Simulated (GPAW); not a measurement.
# TiO2 (Rutile): changed settings of a GW run in GPAW

What do changed inputs do to GW on TiO2 (Rutile)?

Program: GPAW 26.7.0. Level of theory: LDA and many-body steps on it, plane waves. Results are calculated unless marked as measured.

### 1. The structure

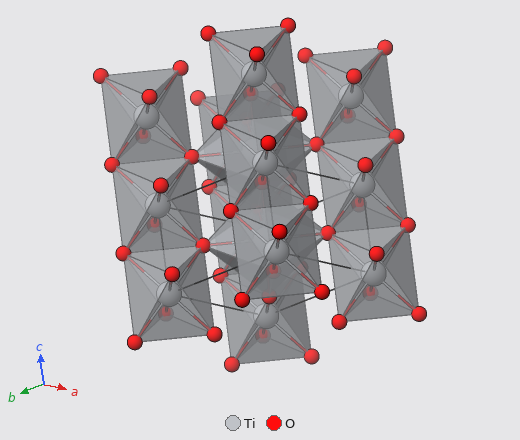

The cell as given, from a free direction (titanium light grey, oxygen red). 1×1×2 cells are drawn. Some periodic images of atoms are drawn too.

As a file:

```cif
data_structure
_symmetry_space_group_name_H-M 'P4_2/mnm'
_symmetry_Int_Tables_number 136
_cell_length_a 4.5922
_cell_length_b 4.5922
_cell_length_c 2.9574
_cell_angle_alpha 90.000
_cell_angle_beta 90.000
_cell_angle_gamma 90.000
_cell_volume 62.37
loop_
_atom_site_label
_atom_site_type_symbol
_atom_site_symmetry_multiplicity
_atom_site_Wyckoff_symbol
_atom_site_fract_x
_atom_site_fract_y
_atom_site_fract_z
_atom_site_occupancy
Ti1 Ti 2 a 0.00000 0.00000 0.00000 1
O1 O 4 f 0.30496 0.30496 0.00000 1
```

The cell and positions come from the Crystallography Open Database and are kept as given unless a step says otherwise.

### 2. Base

This step: GPAW 26.7.0; G0W0 on LDA, plane waves, PAW.

Now the one-shot GW correction: screening in the RPA, then the self-energy of the levels asked for.

File run.py:

```python
import json
import numpy as np
from gpaw.mpi import world
from gpaw.response.g0w0 import G0W0

gw = G0W0('full.gpw',
    filename='gw',
    kpts=[0],
    bands=(22, 26),
    ecut=60,
    nbands=65,
    integrate_gamma='WS',
    ppa=True)
gw.calculate()
res = {mode: {k: v for k, v in r.items() if k != 'sigma_eskwn'}
       for mode, r in gw.all_results.items()}

if world.rank == 0:
    with open('result.json', 'w') as f:
        json.dump(res, f, default=lambda x: x.tolist())
```

Command:

```console
$ mpirun -n 4 gpaw python run.py
```

Numbers of over 12 decimals in the logs are rounded to 6 here.

The program printed:

```text
Using integrator: PointIntegrator
FrequencyGridDescriptor(from 0.000+0.000j to 0.000+27.211j eV, 2 points)
Nonperiodic BCs:  [False False False]
Using integrator: PointIntegrator
FrequencyGridDescriptor(from 0.000+0.000j to 0.000+27.211j eV, 2 points)
Nonperiodic BCs:  [False False False]
  ___  _ _ _
 |   || | | |
 | | || | | |
 |__ ||_____|
 |___|

BZ k-points: Symmetries present (total): 8

  [... matrices ...]
96 k-points: 4 x 4 x 6 Monkhorst-Pack grid + [1/8,1/8,1/12]
28 k-points in the irreducible part of the Brillouin zone
       k-points in crystal coordinates                weights
   0:     0.00000000    0.00000000    0.00000000          1/96
   1:     0.00000000    0.00000000    0.16666667          2/96
   2:     0.00000000    0.00000000    0.33333333          2/96
   3:     0.00000000    0.00000000    0.50000000          1/96
   4:     0.25000000   -0.25000000    0.00000000          2/96
   5:     0.25000000   -0.25000000    0.16666667          4/96
   6:     0.25000000   -0.25000000    0.33333333          4/96
   7:     0.25000000   -0.25000000    0.50000000          2/96
   8:     0.25000000    0.00000000    0.00000000          4/96
   9:     0.25000000    0.00000000    0.16666667          8/96
          ...
  27:     0.50000000    0.50000000    0.50000000          1/96

Distributing spins, k-points and bands (1 x 1 x 4) over 4 processes
Number of blocks: 1

Quasi particle states:
k-points (IBZ indices): [0]
Band range: (22, 26)
  [... matrices ...]
Computational parameters:
Plane wave cut-off: 60 eV
Number of bands: 65
Coulomb cutoff: None
Broadening: 0.1 eV

fxc modes: GW
Kernel: RPA
Using Godby-Needs plasmon-pole approximation:
  Fitting energy: i*E0, E0 = 1.000 Hartree
Summing all q:

Calculating screened Coulomb potential
No Coulomb truncation
FrequencyGridDescriptor(from 0.000+0.000j to 0.000+27.211j eV, 2 points)
Removing empty qpoint cache files...

Calculating chi0 body with:
    Ground state adapter containing:
    Number of spins: 1
    Number of kpoints: 96
    Number of irreducible kpoints: 28
    Number of completely occupied states: 24
    Number of partially occupied states: 24
    Occupied states memory: 4.805419921875 M / cpu

    Linear response parametrization:
    q_c: [0.0, 0.0, 1.3877787807814457e-17]
    Number of frequency points: 2
    Planewave cutoff: 60.0
    Number of bands: 65
    Number of planewaves: 67
    Broadening (eta): 1e-06
    comm.size: 4
    kncomm.size: 4
    blockcomm.size: 1

    Memory estimate of potentially large arrays:
        chi0_wGG: 0.136993 M / cpu
Integrating chi0 body.

Symmetries of q_c:
    Direct symmetries (Uq -> q): 8
    Indirect symmetries (TUq -> q): 0
In total 8 allowed symmetries.

  [... matrices ...]
28 groups of equivalent kpoints. 70.833333% reduction.

Integral kind: response function
Integrating chi0 head and wings.

Symmetries of q_c:
    Direct symmetries (Uq -> q): 8
    Indirect symmetries (TUq -> q): 0
In total 8 allowed symmetries.

  [... matrices ...]
28 groups of equivalent kpoints. 70.833333% reduction.

Integral kind: response function wings

Calculating chi0 body with:
    Ground state adapter containing:
    Number of spins: 1
    Number of kpoints: 96
    Number of irreducible kpoints: 28
    Number of completely occupied states: 24
    Number of partially occupied states: 24
    Occupied states memory: 4.805419921875 M / cpu

[... the further q-points ...]

Results:
f:      Occupation numbers
eps:     KS-eigenvalues [eV]
vxc:     KS vxc [eV]
exx:     Exact exchange [eV]
sigma:   Self-energies [eV]
dsigma:  Self-energy derivatives
Z:       Renormalization factors
qp:      QP-energies [eV]

k-point 0 (0): (0.000, 0.000, 0.000)                GW
band       f     eps     vxc     exx   sigma  dsigma       Z      qp
                                                                   GW
  22   1.000   4.837 -21.719 -26.023   4.999  -0.309   0.764   5.368
  23   1.000   5.283 -21.477 -25.959   5.140  -0.322   0.756   5.780
  24   0.000   7.106 -22.022 -13.410  -5.460  -0.308   0.764   9.514
  25   0.000   7.394 -21.601 -13.352  -5.262  -0.307   0.765   9.680
```

It took 78 s on 4 MPI ranks of AMD EPYC 9R14 (Zen 4), shared host; peak memory 2.1 GiB.

Numbers from this step:

| Quantity | Value |
| --- | --- |
| G0W0 gap on the points computed | 3.734 eV |
| least direct G0W0 gap on the computed points | 3.734 eV |
| Z at the valence top | 0.7565 |
| Z at the conduction bottom | 0.7643 |
| starting gap on the mesh | 1.823 eV |
| k of the valence top | 0, 0, 0 |
| k of the conduction bottom | 0, 0, 0 |

The gap on the mesh goes from 1.82 eV to 3.73 eV, a correction of +1.91 eV.

### 3. Treatment of q = 0

run.py: that of step 2 with these lines changed.

```diff
@@ -9,5 +9,5 @@
     bands=(22, 26),
-    ecut=60,
-    nbands=65,
-    integrate_gamma='WS',
+    ecut=80,
+    nbands=101,
+    integrate_gamma='sphere',
     ppa=True)
```

Command:

```console
$ mpirun -n 4 gpaw python run.py
```

The program printed:

```text
Using integrator: PointIntegrator
FrequencyGridDescriptor(from 0.000+0.000j to 0.000+27.211j eV, 2 points)
Nonperiodic BCs:  [False False False]
Using integrator: PointIntegrator
FrequencyGridDescriptor(from 0.000+0.000j to 0.000+27.211j eV, 2 points)
Nonperiodic BCs:  [False False False]
  ___  _ _ _
 |   || | | |
 | | || | | |
 |__ ||_____|
 |___|

BZ k-points: Symmetries present (total): 8

  [... matrices ...]
96 k-points: 4 x 4 x 6 Monkhorst-Pack grid + [1/8,1/8,1/12]
28 k-points in the irreducible part of the Brillouin zone
       k-points in crystal coordinates                weights
   0:     0.00000000    0.00000000    0.00000000          1/96
   1:     0.00000000    0.00000000    0.16666667          2/96
   2:     0.00000000    0.00000000    0.33333333          2/96
[...]
9:     0.25000000    0.00000000    0.16666667          8/96
          ...
  27:     0.50000000    0.50000000    0.50000000          1/96

Distributing spins, k-points and bands (1 x 1 x 4) over 4 processes
Number of blocks: 1

Quasi particle states:
k-points (IBZ indices): [0]
Band range: (22, 26)
  [... matrices ...]
Computational parameters:
Plane wave cut-off: 80 eV
Number of bands: 101
Coulomb cutoff: None
Broadening: 0.1 eV

fxc modes: GW
Kernel: RPA
Using Godby-Needs plasmon-pole approximation:
  Fitting energy: i*E0, E0 = 1.000 Hartree
Summing all q:

Calculating screened Coulomb potential
No Coulomb truncation
FrequencyGridDescriptor(from 0.000+0.000j to 0.000+27.211j eV, 2 points)
Removing empty qpoint cache files...

Calculating chi0 body with:
    Ground state adapter containing:
    Number of spins: 1
    Number of kpoints: 96
    Number of irreducible kpoints: 28
    Number of completely occupied states: 24
    Number of partially occupied states: 24
    Occupied states memory: 4.805419921875 M / cpu

    Linear response parametrization:
    q_c: [0.0, 0.0, 1.3877787807814457e-17]
    Number of frequency points: 2
    Planewave cutoff: 80.0
    Number of bands: 101
    Number of planewaves: 97
    Broadening (eta): 1e-06
    comm.size: 4
    kncomm.size: 4
    blockcomm.size: 1

    Memory estimate of potentially large arrays:
        chi0_wGG: 0.287140 M / cpu
Integrating chi0 body.

Symmetries of q_c:
    Direct symmetries (Uq -> q): 8
    Indirect symmetries (TUq -> q): 0
In total 8 allowed symmetries.

  [... matrices ...]
28 groups of equivalent kpoints. 70.833333% reduction.

Integral kind: response function
Integrating chi0 head and wings.

Symmetries of q_c:
    Direct symmetries (Uq -> q): 8
    Indirect symmetries (TUq -> q): 0
In total 8 allowed symmetries.

  [... matrices ...]
28 groups of equivalent kpoints. 70.833333% reduction.

Integral kind: response function wings

Calculating chi0 body with:
    Ground state adapter containing:
    Number of spins: 1
    Number of kpoints: 96
    Number of irreducible kpoints: 28
    Number of completely occupied states: 24
    Number of partially occupied states: 24
    Occupied states memory: 4.805419921875 M / cpu
[... the further q-points ...]

Results:
f:      Occupation numbers
eps:     KS-eigenvalues [eV]
vxc:     KS vxc [eV]
exx:     Exact exchange [eV]
sigma:   Self-energies [eV]
dsigma:  Self-energy derivatives
Z:       Renormalization factors
qp:      QP-energies [eV]

k-point 0 (0): (0.000, 0.000, 0.000)                GW
band       f     eps     vxc     exx   sigma  dsigma       Z      qp
                                                                   GW
  22   1.000   4.837 -21.719 -26.023   4.672  -0.302   0.768   5.120
  23   1.000   5.283 -21.477 -25.959   4.827  -0.313   0.761   5.545
  24   0.000   7.106 -22.022 -13.410  -5.663  -0.300   0.770   9.375
  25   0.000   7.394 -21.601 -13.352  -5.453  -0.297   0.771   9.549
```

The job ended after 2 min (4 MPI ranks; peak memory 2.1 GiB; 7.9 min of CPU time).

This step gave:

```
G0W0 gap on the points computed              : 3.830 eV
least direct G0W0 gap on the computed points : 3.830 eV
Z at the valence top                         : 0.7615
Z at the conduction bottom                   : 0.7695
starting gap on the mesh                     : 1.823 eV
k of the valence top                         : 0, 0, 0
k of the conduction bottom                   : 0, 0, 0
```

Against G0W0 in GPAW (4×4×6 mesh, 65 bands, screening to 60 eV, Godby-Needs plasmon pole), the gap moves by +0.096 eV.

### 4. More bands than the file holds

run.py: that of step 3 with these lines changed.

```diff
@@ -10,4 +10,4 @@
     ecut=80,
-    nbands=101,
-    integrate_gamma='sphere',
+    nbands=1230,
+    integrate_gamma='WS',
     ppa=True)
```

Command:

```console
$ mpirun -n 4 gpaw python run.py
```

The program printed:

```text
Using integrator: PointIntegrator
FrequencyGridDescriptor(from 0.000+0.000j to 0.000+27.211j eV, 2 points)
Nonperiodic BCs:  [False False False]
Using integrator: PointIntegrator
FrequencyGridDescriptor(from 0.000+0.000j to 0.000+27.211j eV, 2 points)
Nonperiodic BCs:  [False False False]
  ___  _ _ _
 |   || | | |
 | | || | | |
 |__ ||_____|
 |___|

BZ k-points: Symmetries present (total): 8

  [... matrices ...]
96 k-points: 4 x 4 x 6 Monkhorst-Pack grid + [1/8,1/8,1/12]
28 k-points in the irreducible part of the Brillouin zone
       k-points in crystal coordinates                weights
   0:     0.00000000    0.00000000    0.00000000          1/96
   1:     0.00000000    0.00000000    0.16666667          2/96
   2:     0.00000000    0.00000000    0.33333333          2/96
[...]
9:     0.25000000    0.00000000    0.16666667          8/96
          ...
  27:     0.50000000    0.50000000    0.50000000          1/96

Distributing spins, k-points and bands (1 x 1 x 4) over 4 processes
Number of blocks: 1

Quasi particle states:
k-points (IBZ indices): [0]
Band range: (22, 26)
  [... matrices ...]
Computational parameters:
Plane wave cut-off: 80 eV
Number of bands: 1230
Coulomb cutoff: None
Broadening: 0.1 eV

fxc modes: GW
Kernel: RPA
Using Godby-Needs plasmon-pole approximation:
  Fitting energy: i*E0, E0 = 1.000 Hartree
Summing all q:

Calculating screened Coulomb potential
No Coulomb truncation
FrequencyGridDescriptor(from 0.000+0.000j to 0.000+27.211j eV, 2 points)
Removing empty qpoint cache files...

Calculating chi0 body with:
    Ground state adapter containing:
    Number of spins: 1
    Number of kpoints: 96
    Number of irreducible kpoints: 28
    Number of completely occupied states: 24
    Number of partially occupied states: 24
    Occupied states memory: 4.805419921875 M / cpu

    Linear response parametrization:
    q_c: [0.0, 0.0, 1.3877787807814457e-17]
    Number of frequency points: 2
    Planewave cutoff: 80.0
    Number of bands: 1230
    Number of planewaves: 97
    Broadening (eta): 1e-06
    comm.size: 4
    kncomm.size: 4
    blockcomm.size: 1

    Memory estimate of potentially large arrays:
        chi0_wGG: 0.287140 M / cpu
Integrating chi0 body.

Symmetries of q_c:
    Direct symmetries (Uq -> q): 8
    Indirect symmetries (TUq -> q): 0
In total 8 allowed symmetries.

  [... matrices ...]
28 groups of equivalent kpoints. 70.833333% reduction.

Integral kind: response function

--- the script ended with ---
AssertionError: Increase GS-nbands or decrease chi0-nbands!
```

Run time: 13 s. Hardware: 4 MPI ranks; peak memory 1.1 GiB.

The run stopped with an error after 13 s.

The program's words: AssertionError: Increase GS-nbands or decrease chi0-nbands!

The fault put into this input: more bands than the file holds.

### 5. Side by side

Times are wall times on 4 MPI ranks of AMD EPYC 9R14 (Zen 4), shared host, good to a factor of about two.

| run | mesh | bands | screening cutoff (eV) | DFT gap (eV) | gap on the mesh (eV) | direct (eV) | time |
| --- | --- | --- | --- | --- | --- | --- | --- |
| base | 4×4×6 | 65 | 60 | 1.823 | 3.734 | 3.734 | 78 s |
| treatment of q = 0 | 4×4×6 | 101 | 80 | 1.823 | 3.830 | 3.830 | 2 min |

### 6. Summary of results

| Quantity | Value |
| --- | --- |
| base | 3.734 eV |
| treatment of q = 0 | 3.830 eV |
| known limits | not at the basis limit |

Treatment of q = 0: +0.096 eV against base (keys changed: ecut_chi, nbands and integrate_gamma; the shift is their joint effect). Bands and cutoff are finite, so the gap is not at the basis limit. The miss can reach some tenths of an eV and take either sign; the mesh is an error of its own. These stock PAW sets were not made for GW. In the G0W0 runs levels were corrected at 1 k point alone, so a gap called «on the mesh» is the least over those, and an edge elsewhere would be missed.

[Paths, hosts, dates, memory and timing lines, banners, echoed tables and standing remarks are left out of the program output.]

[Logs are printed without paths, hosts, clocks, repeated set-up lines and the standing remarks that a program may print on its own settings, such as how far it seeks lower states.]

[Runs of the session that timed out or met a known fault of the program may be left out.]

[Hosts, paths, dates, database ids (printed as entryN), source tags and the programs' standing remarks are cut or masked in the printed files.]
